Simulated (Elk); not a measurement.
BaS (Fm-3m): refractive index against wavelength

The refractive index of BaS (Fm-3m) below the direct gap (2.16 eV on the mesh) is read from one computed spectrum, n = √(Re ε).

Cell: a, b, c = 4.517, 4.517, 4.517 Å (primitive vectors), 2 atoms.

Method: Elk 11.2.3 (patched build), LDA, independent particles, k-mesh 9×9×9, Lorentzian half width 0.15 eV.

Launch of the response step: `OMP_NUM_THREADS=4 elk`. The run took 8 s, its band step included, on 4 threads of Arm Neoverse V1, on a shared host.

```tsv
wavelength (nm)	photon energy E (eV)	n
3000	0.413	2.3378
2000	0.620	2.3468
1550	0.800	?
1310	0.946	2.3697
1064	1.165	2.3923
850	1.459	2.4353
```

In the single-oscillator model n² − 1 = E₀E_d/(E₀² − E²), so 1/(n² − 1) = E₀/E_d − E²/(E₀E_d) is linear in E².

Working, on the rows shown:

| x = E² (eV²) | y = 1/(n² − 1) |
| --- | --- |
| 0.170801 | 0.223949 |
| 0.384302 | 0.221854 |
| 0.895757 | 0.216662 |
| 1.35784 | 0.211725 |
| 2.12762 | 0.202812 |

Means: x̄ = 0.98727, ȳ = 0.2154. Σ(x − x̄)(y − ȳ) = -0.0267, Σ(x − x̄)² = 2.476. Slope = -0.0267 / 2.476 = -0.01078; intercept = ȳ − slope · x̄ = 0.22605. Turned back into n, the line misses the rows shown by at most 0.0015.

**Question.** Predict the last column of the withheld row from the fit.

**Answer.** At x = 0.63984 the line gives y = 0.21915, that is 2.3586. The run gave 2.3580, so the interpolation is off by 0.00063, 0.6 % of the range in the table.

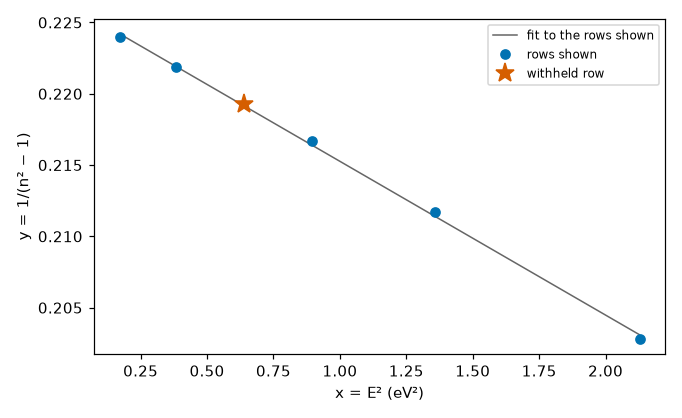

Refitted with all rows, the slope is -0.0108 and the intercept 0.22609. These give E₀ = √(intercept/−slope) = 4.58 eV and E_d = E₀/intercept = 20.2 eV; E₀ is 2.1 times the direct gap. The electronic limit at long wavelengths, without lattice vibrations, is n = √(1 + 1/intercept) = 2.329. Excitons are left out and so are local fields; LDA gaps are as a rule too small. The values come from a sum over the points of one k-mesh and carry its error, which grows as the direct gap shrinks. Spin-orbit coupling is left out.

[Logs are printed without paths, hosts, clocks, repeated set-up lines and the standing remarks that a program may print on its own settings, such as how far it seeks lower states.]
